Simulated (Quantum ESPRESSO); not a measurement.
Run report: YNiI, band-structure run (part 1 of 3)

The run: band-structure run of YNiI (3 atoms in the cell). Method and program: Kohn-Sham DFT of a periodic cell, PBEsol with D3(BJ) two-body, DFT+U, PseudoDojo 0.4 SR PBE stringent, spin-polarised (Quantum ESPRESSO 7.5).

The structure was made by swapping elements on the sites of another compound; it need not be a known phase.

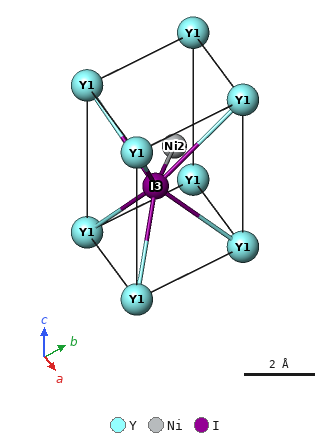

**Figure 1.** The structure (ball-and-stick view of the cell of the calculation, seen at an oblique angle; atoms are numbered from 1 in the order of the input). An atom can appear more than once, as a periodic image.

**Key numbers**

| quantity | value |
| --- | --- |
| outcome | converged |
| space group (tolerance 0.01 Å) | P-6m2 (187) |
| electrons treated | 54 |
| free energy | −14202.4315 eV |
| Fermi energy | 11.999 eV |
| gap on the k-point mesh | none (metallic) |
| net moment of the cell | 0.00 μB |
| integrated absolute moment | 0.00 μB |
| pressure | −3.22 GPa |
| largest force (length of the vector) | under 0.001 eV/Å |
| hardware | 1 thread of Intel Xeon (Granite Rapids), 16 GiB of memory available, shared host |
| wall time | 8.7 min |
| peak memory | 1 GiB |

Settings chosen away from the usual ones: kshift set to [1, 1, 1]. Further notes kept with the run: potentials made for another functional. Points of doubt noted for this run: coarse mesh; potentials made for another functional.

**Input file**
```
&CONTROL
  calculation = 'scf'
  prefix = 'pwscf'
  outdir = './tmp'
  pseudo_dir = './pseudo'
  tprnfor = .true.
  tstress = .true.
  disk_io = 'low'
/
&SYSTEM
  ibrav = 0
  nat = 3
  ntyp = 3
  ecutwfc = 104
  nbnd = 40
  input_dft = 'pbesol'
  occupations = 'smearing'
  smearing = 'fd'
  degauss = 0.01469973
  nspin = 2
  starting_magnetization(1) = 0
  starting_magnetization(2) = 0.0556
  starting_magnetization(3) = 0
  vdw_corr = 'grimme-d3'
  dftd3_version = 4
  dftd3_threebody = .false.
/
&ELECTRONS
  conv_thr = 6d-10
  electron_maxstep = 120
  mixing_beta = 0.3
/
ATOMIC_SPECIES
Y     88.9058 Y.upf
Ni    58.6934 Ni.upf
I    126.9045 I.upf
CELL_PARAMETERS bohr
   8.6167039057    0.0000000000    0.0000000000
  -4.3083519529    7.4622844836    0.0000000000
   0.0000000000    0.0000000000    8.8706004780
ATOMIC_POSITIONS bohr
Y      0.0000000000    0.0000000000    0.0000000000
Ni    -0.0000000431    4.9748563473    4.4353002390
I      4.3083519959    2.4874281363    4.4353002390
K_POINTS automatic
4 4 3 1 1 1
HUBBARD {ortho-atomic}
U Y-4d 7.0
U Ni-3d 5.3
```

**File pp_density.in**
```
&INPUTPP
  prefix = 'pwscf'
  outdir = './tmp'
  filplot = 'density.dat'
  plot_num = 0
/
&PLOT
  nfile = 1
  filepp(1) = 'density.dat'
  iflag = 3
  output_format = 6
  fileout = 'density.cube'
/
```

**File pp_potential.in**
```
&INPUTPP
  prefix = 'pwscf'
  outdir = './tmp'
  filplot = 'potential.dat'
  plot_num = 11
/
&PLOT
  nfile = 1
  filepp(1) = 'potential.dat'
  iflag = 3
  output_format = 6
  fileout = 'potential.cube'
/
```

**File pp_spin.in**
```
&INPUTPP
  prefix = 'pwscf'
  outdir = './tmp'
  filplot = 'spin.dat'
  plot_num = 6
/
&PLOT
  nfile = 1
  filepp(1) = 'spin.dat'
  iflag = 3
  output_format = 6
  fileout = 'spin.cube'
/
```

**File pp_elf.in**
```
&INPUTPP
  prefix = 'pwscf'
  outdir = './tmp'
  filplot = 'elf.dat'
  plot_num = 8
/
&PLOT
  nfile = 1
  filepp(1) = 'elf.dat'
  iflag = 3
  output_format = 6
  fileout = 'elf.cube'
/
```

**File bands.in**
```
&CONTROL
  calculation = 'bands'
  prefix = 'pwscf'
  outdir = './tmp'
  pseudo_dir = './pseudo'
  disk_io = 'low'
  verbosity = 'high'
/
&SYSTEM
  ibrav = 0
  nat = 3
  ntyp = 3
  ecutwfc = 104
  nbnd = 40
  input_dft = 'pbesol'
  occupations = 'smearing'
  smearing = 'fd'
  degauss = 0.01469973
  nspin = 2
  starting_magnetization(1) = 0
  starting_magnetization(2) = 0.0556
  starting_magnetization(3) = 0
  vdw_corr = 'grimme-d3'
  dftd3_version = 4
  dftd3_threebody = .false.
/
&ELECTRONS
  conv_thr = 1d-08
  electron_maxstep = 120
  mixing_beta = 0.3
  diago_full_acc = .true.
/
ATOMIC_SPECIES
Y     88.9058 Y.upf
Ni    58.6934 Ni.upf
I    126.9045 I.upf
CELL_PARAMETERS bohr
   8.6167039057    0.0000000000    0.0000000000
  -4.3083519529    7.4622844836    0.0000000000
   0.0000000000    0.0000000000    8.8706004780
ATOMIC_POSITIONS bohr
Y      0.0000000000    0.0000000000    0.0000000000
Ni    -0.0000000431    4.9748563473    4.4353002390
I      4.3083519959    2.4874281363    4.4353002390
K_POINTS crystal
60
 0.0000000000  0.0000000000  0.0000000000 1
 0.0714285714  0.0000000000  0.0000000000 1
 0.1428571429  0.0000000000  0.0000000000 1
 0.2142857143  0.0000000000  0.0000000000 1
 0.2857142857  0.0000000000  0.0000000000 1
 0.3571428571  0.0000000000  0.0000000000 1
 0.4285714286  0.0000000000  0.0000000000 1
 0.5000000000  0.0000000000  0.0000000000 1
 0.4444444444  0.1111111111  0.0000000000 1
 0.3888888889  0.2222222222  0.0000000000 1
 0.3333333333  0.3333333333  0.0000000000 1
 0.2916666667  0.2916666667  0.0000000000 1
 0.2500000000  0.2500000000  0.0000000000 1
 0.2083333333  0.2083333333  0.0000000000 1
 0.1666666667  0.1666666667  0.0000000000 1
 0.1250000000  0.1250000000  0.0000000000 1
 0.0833333333  0.0833333333  0.0000000000 1
 0.0416666667  0.0416666667  0.0000000000 1
 0.0000000000  0.0000000000  0.0000000000 1
 0.0000000000  0.0000000000  0.0833333333 1
 0.0000000000  0.0000000000  0.1666666667 1
 0.0000000000  0.0000000000  0.2500000000 1
 0.0000000000  0.0000000000  0.3333333333 1
 0.0000000000  0.0000000000  0.4166666667 1
 0.0000000000  0.0000000000  0.5000000000 1
 0.0714285714  0.0000000000  0.5000000000 1
 0.1428571429  0.0000000000  0.5000000000 1
 0.2142857143  0.0000000000  0.5000000000 1
 0.2857142857  0.0000000000  0.5000000000 1
 0.3571428571  0.0000000000  0.5000000000 1
 0.4285714286  0.0000000000  0.5000000000 1
 0.5000000000  0.0000000000  0.5000000000 1
 0.4583333333  0.0833333333  0.5000000000 1
 0.4166666667  0.1666666667  0.5000000000 1
 0.3750000000  0.2500000000  0.5000000000 1
 0.3333333333  0.3333333333  0.5000000000 1
 0.2962962963  0.2962962963  0.5000000000 1
 0.2592592593  0.2592592593  0.5000000000 1
 0.2222222222  0.2222222222  0.5000000000 1
 0.1851851852  0.1851851852  0.5000000000 1
 0.1481481481  0.1481481481  0.5000000000 1
 0.1111111111  0.1111111111  0.5000000000 1
 0.0740740741  0.0740740741  0.5000000000 1
 0.0370370370  0.0370370370  0.5000000000 1
 0.0000000000  0.0000000000  0.5000000000 1
 0.5000000000  0.0000000000  0.5000000000 1
 0.5000000000  0.0000000000  0.4166666667 1
 0.5000000000  0.0000000000  0.3333333333 1
 0.5000000000  0.0000000000  0.2500000000 1
 0.5000000000  0.0000000000  0.1666666667 1
 0.5000000000  0.0000000000  0.0833333333 1
 0.5000000000  0.0000000000  0.0000000000 1
 0.3333333333  0.3333333333  0.0000000000 1
 0.3333333333  0.3333333333  0.0714285714 1
 0.3333333333  0.3333333333  0.1428571429 1
 0.3333333333  0.3333333333  0.2142857143 1
 0.3333333333  0.3333333333  0.2857142857 1
 0.3333333333  0.3333333333  0.3571428571 1
 0.3333333333  0.3333333333  0.4285714286 1
 0.3333333333  0.3333333333  0.5000000000 1
HUBBARD {ortho-atomic}
U Y-4d 7.0
U Ni-3d 5.3
```

Command:
```bash
OMP_NUM_THREADS=1 pw.x -in pw.in > pw.out
OMP_NUM_THREADS=1 pp.x -in pp_density.in > pp_density.out
OMP_NUM_THREADS=1 pp.x -in pp_potential.in > pp_potential.out
OMP_NUM_THREADS=1 pp.x -in pp_spin.in > pp_spin.out
OMP_NUM_THREADS=1 pp.x -in pp_elf.in > pp_elf.out
OMP_NUM_THREADS=1 pw.x -in bands.in > bands.out
```

**Log**
```
This program is part of the open-source Quantum ESPRESSO suite
     for quantum simulation of materials; please cite
         "P. Giannozzi et al., J. Phys.:Condens. Matter 21 395502 (2009);
         "P. Giannozzi et al., J. Phys.:Condens. Matter 29 465901 (2017);
         "P. Giannozzi et al., J. Chem. Phys. 152 154105 (2020);
          URL
     in publications or presentations arising from this work. More details at

     IMPORTANT: XC functional enforced from input :
     Exchange-correlation= PBESOL
                           (   1   4  10   8   0   0   0)
     Any further DFT definition will be discarded
     Please, verify this is what you really want

     Message from routine setup:
     using ibrav=0 with symmetry is DISCOURAGED, use correct ibrav instead

     G-vector sticks info
     --------------------
     sticks:   dense  smooth     PW     G-vecs:    dense   smooth      PW
     Sum        2107    2107    595                81651    81651   12289

     Using Slab Decomposition

     bravais-lattice index     =            0
     lattice parameter (alat)  =       8.6167  a.u.
     unit-cell volume          =     570.3822 (a.u.)^3
     number of atoms/cell      =            3
     number of atomic types    =            3
     number of electrons       =        54.00
     number of Kohn-Sham states=           40
     kinetic-energy cutoff     =     104.0000  Ry
     charge density cutoff     =     416.0000  Ry
     scf convergence threshold =      6.0E-10
     mixing beta               =       0.3000
     number of iterations used =            8  plain     mixing
     Exchange-correlation= PBESOL
                           (   1   4  10   8   0   0   0)
     Hubbard projectors: ortho-atomic
     Hubbard parameters of DFT+U (Dudarev formulation) in eV:
     U(Y-4d) =  7.0000
     U(Ni-3d) =  5.3000

     Internal variables: lda_plus_u =T, lda_plus_u_kind = 0

     Internal variables: orbital_resolved =F, hub_pot_fix =F, apply_U = F

     celldm(1)=   8.616704  celldm(2)=   0.000000  celldm(3)=   0.000000
     celldm(4)=   0.000000  celldm(5)=   0.000000  celldm(6)=   0.000000

     crystal axes: (cart. coord. in units of alat)
               a(1) = (   1.000000   0.000000   0.000000 )
               a(2) = (  -0.500000   0.866025   0.000000 )
               a(3) = (   0.000000   0.000000   1.029466 )

     reciprocal axes: (cart. coord. in units 2 pi/alat)
               b(1) = (  1.000000  0.577350 -0.000000 )
               b(2) = (  0.000000  1.154701  0.000000 )
               b(3) = (  0.000000 -0.000000  0.971378 )

     PseudoPot. # 1 for Y  read from file:
     Y.upf
     Pseudo is Norm-conserving + core correction, Zval = 11.0
     Generated using ONCVPSP code by D. R. Hamann
     Using radial grid of 1766 points,  6 beta functions with:
                l(1) =   0
                l(2) =   0
                l(3) =   1
                l(4) =   1
                l(5) =   2
                l(6) =   2

     PseudoPot. # 2 for Ni read from file:
     Ni.upf
     Pseudo is Norm-conserving + core correction, Zval = 18.0
     Generated using ONCVPSP code by D. R. Hamann
     Using radial grid of 1372 points,  6 beta functions with:
                l(1) =   0
                l(2) =   0
                l(3) =   1
                l(4) =   1
                l(5) =   2
                l(6) =   2

     PseudoPot. # 3 for I  read from file:
     I.upf
     Pseudo is Norm-conserving + core correction, Zval = 25.0
     Generated using ONCVPSP code by D. R. Hamann
     Using radial grid of 1188 points,  8 beta functions with:
                l(1) =   0
                l(2) =   0
                l(3) =   1
                l(4) =   1
                l(5) =   2
                l(6) =   2
                l(7) =   3
                l(8) =   3

     atomic species   valence    mass     pseudopotential
     Y                11.00    88.90580     Y ( 1.00)
     Ni               18.00    58.69340     Ni( 1.00)
     I                25.00   126.90450     I ( 1.00)

     Starting magnetic structure
     atomic species   magnetization
     Y               0.000
     Ni              0.056
     I               0.000

     12 Sym. Ops. (no inversion) found

   Cartesian axes

     site n.     atom                  positions (alat units)
         1        Y      tau(   1) = (   0.0000000   0.0000000   0.0000000  )
         2        Ni     tau(   2) = (  -0.0000000   0.5773503   0.5147328  )
         3        I      tau(   3) = (   0.5000000   0.2886751   0.5147328  )

     --------------------------------------------
     DFT-D3 Dispersion Correction (no 3-body):
     --------------------------------------------
       Reference C6 values for interpolation:

         atom   Coordination number   C6
         Ni         0.000          1149.49
         Ni         1.794           356.66
         Ni         6.546           257.56
         Ni         6.292           283.75
         Y          0.000          4731.78
         Y          1.915          2264.60
         Y          2.890           902.17
         I          0.000           703.93
         I          0.997           717.00

       Values used:

         atom   Coordination number  R0_AB[au]  C6      C8
         Y          6.488            3.987    902.17 172010.46
         Ni         4.326            3.162    283.36  23743.85
         I          7.294            3.532    717.00  65856.01

         Molecular C6 ( Ry / a.u.^6 ) =      5395.56

     number of k points=    12  Fermi-Dirac smearing, width (Ry)=  0.0147
                       cart. coord. in units 2pi/alat
        k(    1) = (   0.1250000   0.2165064   0.1618963), wk =   0.0833333
        k(    2) = (   0.1250000   0.2165064  -0.4856889), wk =   0.0416667
        k(    3) = (   0.1250000   0.5051815   0.1618963), wk =   0.1666667
        k(    4) = (   0.1250000   0.5051815  -0.4856889), wk =   0.0833333
        k(    5) = (   0.1250000  -0.3608439   0.1618963), wk =   0.1666667
        k(    6) = (   0.1250000  -0.3608439  -0.4856889), wk =   0.0833333
        k(    7) = (   0.1250000  -0.0721688   0.1618963), wk =   0.0833333
        k(    8) = (   0.1250000  -0.0721688  -0.4856889), wk =   0.0416667
        k(    9) = (   0.3750000   0.6495191   0.1618963), wk =   0.0833333
        k(   10) = (   0.3750000   0.6495191  -0.4856889), wk =   0.0416667
        k(   11) = (   0.3750000  -0.2165064   0.1618963), wk =   0.0833333
        k(   12) = (   0.3750000  -0.2165064  -0.4856889), wk =   0.0416667

     Dense  grid:    81651 G-vectors     FFT dimensions: (  60,  60,  60)

     Generating pointlists ...
     new r_m :   0.3191 (alat units)  2.7493 (a.u.) for type    1
     new r_m :   0.2382 (alat units)  2.0521 (a.u.) for type    2
     new r_m :   0.2382 (alat units)  2.0521 (a.u.) for type    3

     Initial potential from superposition of free atoms

     starting charge      53.9952, renormalised to      54.0000

     STARTING HUBBARD OCCUPATIONS:

     =================== HUBBARD OCCUPATIONS ===================
     ------------------------ ATOM    1 ------------------------
     Tr[ns(  1)] (up, down, total) =   0.50000  0.50000  1.00000
     Atomic magnetic moment for atom   1 =   0.00000
     SPIN  1
     eigenvalues:
       0.100  0.100  0.100  0.100  0.100
     eigenvectors (columns):
       1.000  0.000  0.000  0.000  0.000
       0.000  1.000  0.000  0.000  0.000
       0.000  0.000  1.000  0.000  0.000
       0.000  0.000  0.000  1.000  0.000
       0.000  0.000  0.000  0.000  1.000
     occupation matrix ns (before diag.):
       0.100  0.000  0.000  0.000  0.000
       0.000  0.100  0.000  0.000  0.000
       0.000  0.000  0.100  0.000  0.000
       0.000  0.000  0.000  0.100  0.000
       0.000  0.000  0.000  0.000  0.100
     SPIN  2
     eigenvalues:
       0.100  0.100  0.100  0.100  0.100
     eigenvectors (columns):
       1.000  0.000  0.000  0.000  0.000
       0.000  1.000  0.000  0.000  0.000
       0.000  0.000  1.000  0.000  0.000
       0.000  0.000  0.000  1.000  0.000
       0.000  0.000  0.000  0.000  1.000
     occupation matrix ns (before diag.):
       0.100  0.000  0.000  0.000  0.000
       0.000  0.100  0.000  0.000  0.000
       0.000  0.000  0.100  0.000  0.000
       0.000  0.000  0.000  0.100  0.000
       0.000  0.000  0.000  0.000  0.100
     ------------------------ ATOM    2 ------------------------
     Tr[ns(  2)] (up, down, total) =   5.00000  3.00000  8.00000
     Atomic magnetic moment for atom   2 =   2.00000
     SPIN  1
     eigenvalues:
       1.000  1.000  1.000  1.000  1.000
     eigenvectors (columns):
       1.000  0.000  0.000  0.000  0.000
       0.000  1.000  0.000  0.000  0.000
       0.000  0.000  1.000  0.000  0.000
       0.000  0.000  0.000  1.000  0.000
       0.000  0.000  0.000  0.000  1.000
     occupation matrix ns (before diag.):
       1.000  0.000  0.000  0.000  0.000
       0.000  1.000  0.000  0.000  0.000
       0.000  0.000  1.000  0.000  0.000
       0.000  0.000  0.000  1.000  0.000
       0.000  0.000  0.000  0.000  1.000
     SPIN  2
     eigenvalues:
```
